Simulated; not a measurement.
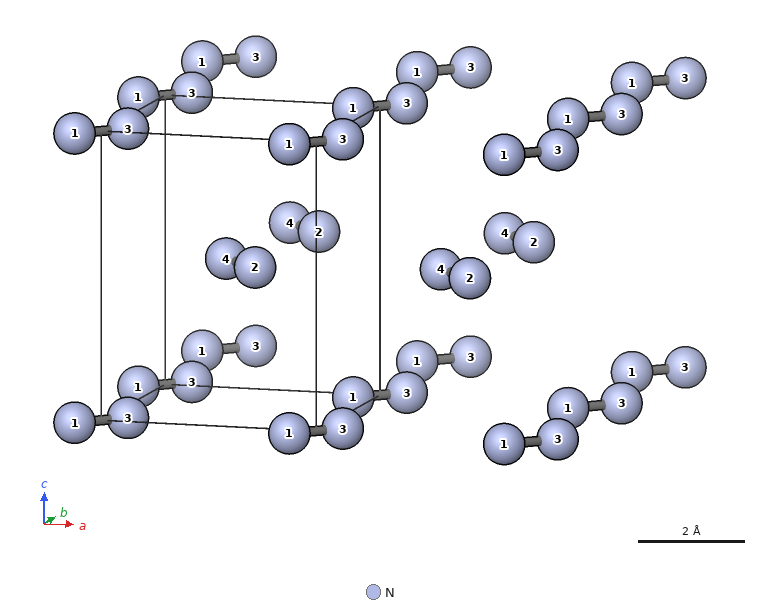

The structure (ball-and-stick view of the cell of the calculation, repeated 2 × 2 × 1, seen slightly off an axis; atoms are numbered from 1 in the order of the input). Near neighbours in the crystal (not all of them lie inside the picture): N has 1 N at 1.15 Å.

**N: single-point calculation**

System: N (P4₂/mnm, 4 atoms in the cell).
Method: DFT PBEsol, scalar-relativistic, plane waves, PAW, no spin polarisation.

The structure derives from a Materials Project entry. Figures and captions count atoms from 1; the log counts them from 0 in places.

### The input
```yaml
crystal:
  lattice:
    - [4.2412935382, 0.0, 0.0]
    - [0.0, 4.2412935382, 0.0]
    - [0.0, 0.0, 5.5517246039]
  atoms:
    - { symbol: "N", position: [0.9042752, 0.9042752, 0.0] }
    - { symbol: "N", position: [0.5957248, 0.4042752, 0.5] }
    - { symbol: "N", position: [0.0957248, 0.0957248, 0.0] }
    - { symbol: "N", position: [0.4042752, 0.5957248, 0.5] }
basis:
  ecutwfc: 420
  fft_grid_basis: typed
kpoints:
  mp_grid: { grid: [8, 8, 6] }
hamiltonian:
  xc: pbesol
  pseudopotentials: { kind: paw }
scf:
  occupations: { method: gaussian, width: 0.05 }
output:
  forces: true
  stress: true
  eigenvalues: true
  bader: true
  write_density: true
  volumetric_format: npy
  elf: true
```

Run on 1 thread of Arm Neoverse N1, 98 GiB of memory available, shared host.

Launched with:
```bash
dft run input.yaml --threads 1 --pin off --max-ram 2560MiB --backend cpu --events-out ev --progress --plain --runs-dir out
```

### What the program printed
```
Engine: dft, aarch64-unknown-linux-gnu
Pseudopotentials: kind: paw
Pseudopotential: N, paw, valence charge 5, recommended cutoff 420 eV (normal), N.paw
Functional definition: PBEsol
  exchange = pbesol_x
  correlation = pbesol_c
Crystal: 4 atoms, lattice volume = 99.868 Å³
Basis set: ecut = 420 eV, 1923 PW (Γ), exchange–correlation on 60×60×80 points (8 copies of the dense FFT grid, shifted against one another)
Bands: 14, of which v1, the nominal top of the filled ones, is band 10 counted from 1 (9 counted from 0)
Symmetry: 16 space group operations
Space group: P42/mnm (ITA 136), of the structure as read, at distance tolerance 4.6e-5 Å
k-points: 60 of 384
Non-local potential: N, projectors of the file, l = 0: 2, l = 1: 2, l = 2: 1
PAW form: soft (Blöchl's): semilocal exchange-correlation on the pseudo side does not see the compensation charge
PAW frozen core: N, regenerated for the run's functional, and the local potential with it (the file was generated under x = pbe(κ = 0.804, μ = 0.2195149727645171), c = pbe(β = 0.06672455060314922))
PAW one-centre angular grid: N, 110 points (default); XC on 64 Gauss nodes
Initial density: superposition of atomic densities (neutral atoms: chi_scale 0, normalization atom), corrected by the library's trained network
Initial wavefunctions: pseudopotential atomic-orbital guess
Functional: x = pbesol(κ = 0.804, μ = 0.12345679012345678), c = pbesol(β = 0.046)
SCF iter   1: F=—  HF=-1513.619530 eV  |F-HF|=—  |Δ(HF+E_count)|=         —  Δρ=6.90e-3  dr2=4.34e-2  ethr=1.77e-3  ⟨swp⟩=5.0  Hψ=4536  notcnv=0
preconditioner: auto → none  [insulator: Δε(μ)=6.585 eV  Ē_g=12.263 eV  σ=0.050 eV  W_gap=1.00  n_scr=14 (ndim 8)  ℏωp=16.6 eV  f_vac=0.332  D(μ)=0.00/eV (n_scr^D=0)  ε∞_Penn≈2.8]
SCF iter   2: F=—  HF=-1513.617430 eV  |F-HF|=—  |Δ(HF+E_count)|=   2.10e-3  Δρ=1.59e-3  dr2=1.91e-3  ethr=2.17e-4  ⟨swp⟩=2.6  Hψ=2068  notcnv=0
SCF iter   3: F=—  HF=-1513.618100 eV  |F-HF|=—  |Δ(HF+E_count)|=   6.70e-4  Δρ=5.88e-4  dr2=1.90e-4  ethr=9.56e-6  ⟨swp⟩=2.0  Hψ=1313  notcnv=0
SCF iter   4: F=—  HF=-1513.618509 eV  |F-HF|=—  |Δ(HF+E_count)|=   4.09e-4  Δρ=5.92e-5  dr2=2.49e-6  ethr=9.48e-7  ⟨swp⟩=2.7  Hψ=1428  notcnv=0
SCF iter   5: F=—  HF=-1513.618578 eV  |F-HF|=—  |Δ(HF+E_count)|=   6.88e-5  Δρ=1.06e-5  dr2=4.13e-8  ethr=1.24e-8  ⟨swp⟩=2.0  Hψ=1323  notcnv=0
SCF iter   6: F=-1513.618578 eV  HF=-1513.618578 eV  |F-HF|=1.83e-10  |Δ(HF+E_count)|=   1.63e-7  Δρ=5.81e-7  dr2=1.30e-10  ethr=2.07e-10  ⟨swp⟩=2.9  Hψ=3133  notcnv=0
SCF 1 converged in 6 iterations: F = -1513.618578 eV  dr2 = 1.30e-10
  greatest PAW one-centre occupation: 0.851 electrons in one spin orbital (limit 2), on the N atom at site 3 (counted from 0), in its partial waves of l = 0
```

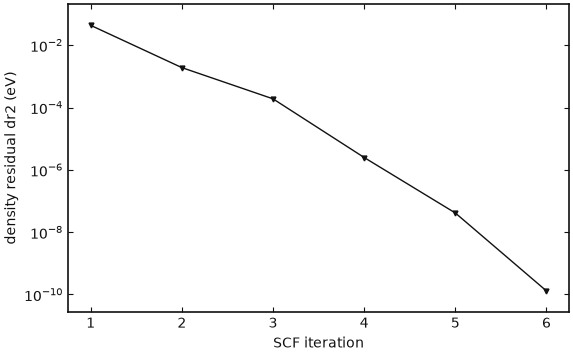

Convergence of the self-consistent field: density residual dr2 against the SCF iteration. The residual falls at every step.

```
SCF converged after 6 iterations
Free energy (F): -1513.618578 eV
Harris-Foulkes:  -1513.618578 eV  (|F-HF|=1.83e-10)
Internal energy: -1513.618578 eV  (E = F + TS)
E sigma→0 (E₀):  -1513.618578 eV
Fermi energy:    -2.613335 eV
--- Per-component energies (eV) ---
  E_band       = -214.785806
  E_kinetic    = 493.306615
  E_local      = -1499.728473  (includes V_loc(G=0)·N_el)
  E_nonlocal   = 189.908382
  E_hartree    = 481.880925
  E_xc         = -225.748318
  E_vxc        = -286.961685  (∫ρ·V_xc dr)
  E_paw        = -488.304331  (= ΣΔE_a)
  E_vpaw       = -75.072753  (= ΣTr[D̂ρ^β])
  E_aug_tail   = 0.000330  (compensation charges beyond the density's cutoff)
  E_ewald      = -465.046105
  E_core_change = 0.112395  (= ΣΔE_core)
  E_smearing   = -0.000000  (= −TS)
  E_closure    = -0.000000  (closes the sum)
  Σ components = -1513.618578   (vs F -1513.618578, Δ=0.00e0)
--- Forces (eV/Å), atoms counted from 1 ---
  atom   1  N      4.13589040     4.13589040     0.00000000
  atom   2  N     -4.13589040     4.13589040     0.00000000
  atom   3  N     -4.13589040    -4.13589040     0.00000000
  atom   4  N      4.13589040    -4.13589040     0.00000000
  max |Σ_I F_I| component: 8.88e-16 eV/Å
--- Stress (GPa, compression-positive) ---
      -10.630963       0.000000       0.000000
        0.000000     -10.630963       0.000000
        0.000000       0.000000       0.156341
  P = ⅓ Tr σ = -7.0352 GPa (-70.352 kbar)
--- Band table (eV; the first three rows and the last of 60) ---
  k-point 0: bands = ["-23.4156", "-23.3656", "-9.5884", "-9.5884", "-7.5163", "-7.0456", "-7.0456", "-6.9643", "-6.7028", "-6.0894", "0.7014", "1.3881", "1.6886", "1.6886"]
  k-point 1: bands = ["-23.4122", "-23.3690", "-9.5874", "-9.5874", "-7.5033", "-7.0801", "-7.0476", "-7.0476", "-6.5832", "-6.1066", "0.7435", "1.3380", "1.6864", "1.6864"]
  k-point 2: bands = ["-23.4030", "-23.3780", "-9.5852", "-9.5852", "-7.4593", "-7.2442", "-7.0512", "-7.0512", "-6.4069", "-6.1610", "0.8620", "1.2046", "1.6826", "1.6826"]
  k-point 59: bands = ["-23.3711", "-23.3711", "-9.8718", "-9.8718", "-7.3752", "-7.3752", "-7.2020", "-7.2020", "-5.9284", "-5.9284", "1.3774", "1.3774", "2.1186", "2.1186"]
--- Bader charges: 4 sites ---
  site symbol  charge [e]  shift [e]
     0      N      0.0000     0.0000
     1      N      0.0000     0.0000
     2      N      0.0000     0.0000
     3      N      0.0000     0.0000
  estimated error of the sums over rays = 1.3e-5 e
```

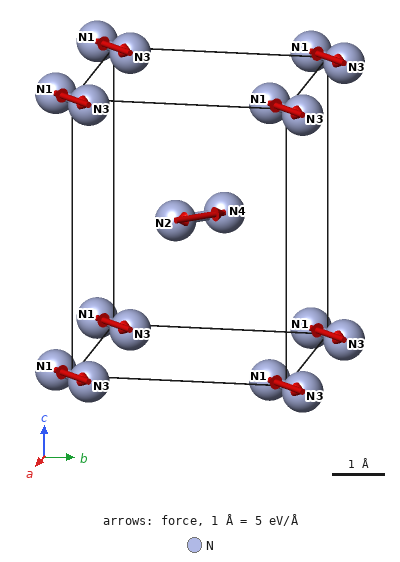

Forces on the atoms as red arrows (ball-and-stick view of the cell of the calculation, seen slightly off an axis; atoms are numbered from 1 in the order of the input). The largest act on all 4 N atoms (5.85 eV/Å). The geometry is not a stationary point of this energy.

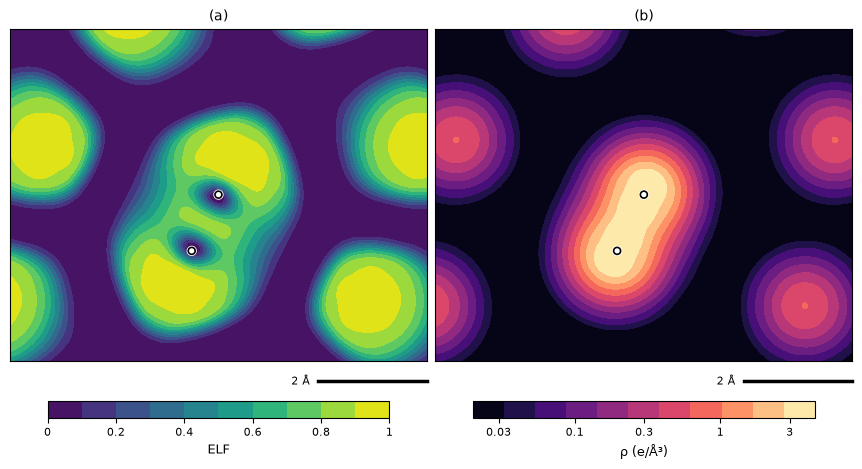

(a) ELF; (b) valence electron density on the (111) plane of the conventional cell. Circles mark the nuclei in the plane (N). The section cuts through N sites. N–N (1.15 Å): ρ at the midpoint is about 4.1 e/Å³; the ELF peaks at about 0.85 between the atoms (inside overlapping PAW spheres, so only a guide); a multiple bond by its length, whose ELF region spreads away from the axis. The density dies away to nearly zero in the voids. The fields are those of the smooth PAW valence density.

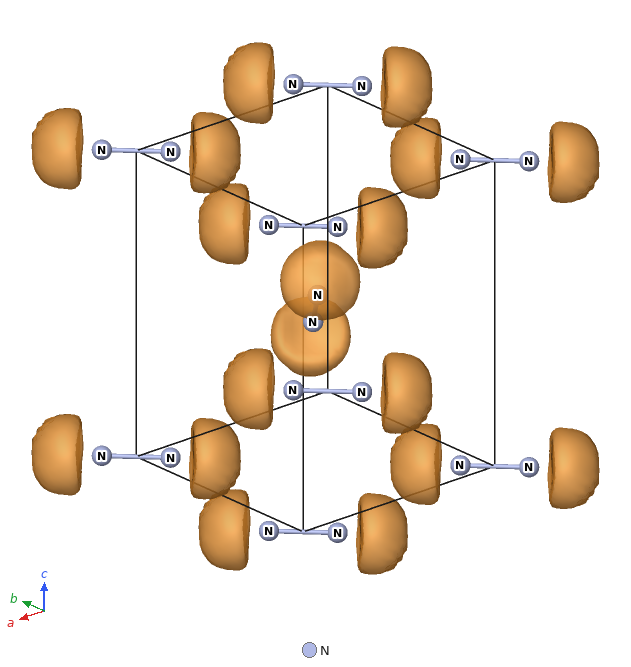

Isosurface of the ELF at 0.9 (orange), seen at an oblique angle. Core shells and regions of very low density are left out. Sticks mark near contacts. The outline is the cell set on symmetry axes. Along the contacts the grid gives the following. N–N (1.15 Å): the ELF peaks at about 0.85 between the atoms (inside overlapping PAW spheres, so only a guide); a double or triple bond.

### Summary

```csv
quantity,value
outcome,converged
space group (tolerance 0.01 Å),P4₂/mnm (136)
electrons treated,20
free energy,−1513.6186 eV
Fermi energy,−2.613 eV
gap on the k-point mesh,6.63 eV
pressure,−7.04 GPa
largest force (length of the vector),5.849 eV/Å
wall time,69 s
peak memory,0.35 GiB
```
